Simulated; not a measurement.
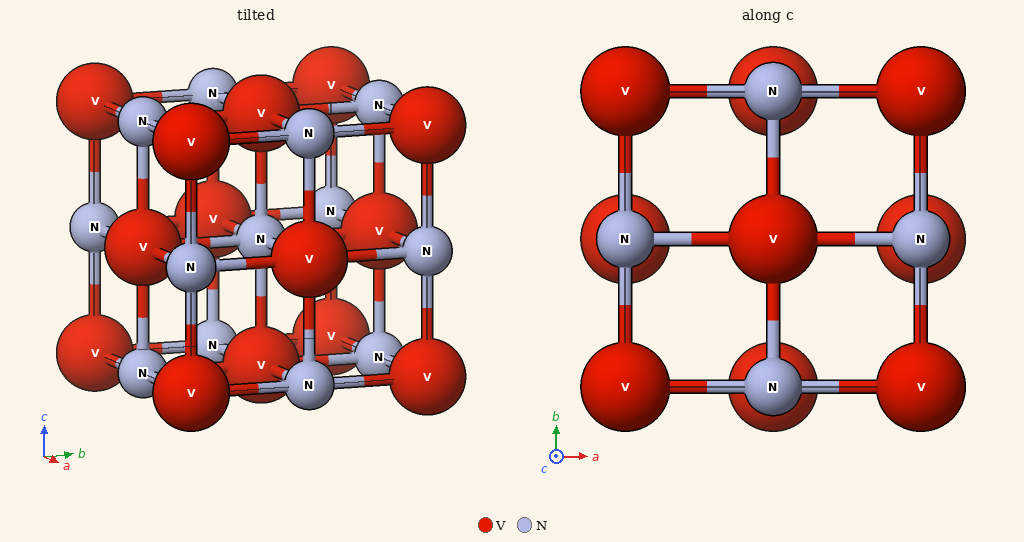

Drawn in the ball-and-stick manner and seen slightly off an axis and along the c axis. The conventional unit cell is drawn as a box.

A stick is drawn for N–V up to 2.55 Å (cut-off distances).

Q: What is the chemical formula?

A: VN. The cell holds 4 V, 4 N, counting shared atoms by their share.

Q: Which Bravais lattice does it have?

A: Face-centred cubic.

Q: What is the Hermann-Mauguin symbol of the space group?

A: Fm-3m (No. 225), with V on 4a and N on 4b.

Q: Name the structure type.

A: Rock salt (NaCl type).

Q: Describe the environment of the N atoms.

A: Six V in an octahedral arrangement.

It derives from a structure as deposited in the Crystallography Open Database. The cell was then strained or its atoms displaced on purpose. The atoms were relaxed in a fixed cell with DFT, PBE, plane-wave PAW, scalar-relativistic, frozen cores.

At this level of theory the cell isn't at rest (compressed, at 19 GPa), so its distances can differ from those at equilibrium, the more so the softer the solid.

Timing: the run behind this (2 atoms in its input) needed 33 s on one thread of Intel Xeon at 2.5 GHz (Skylake/Cascade Lake), with a peak memory of 0.47 GiB. The host was shared, so the time is rough. The program was a development build.
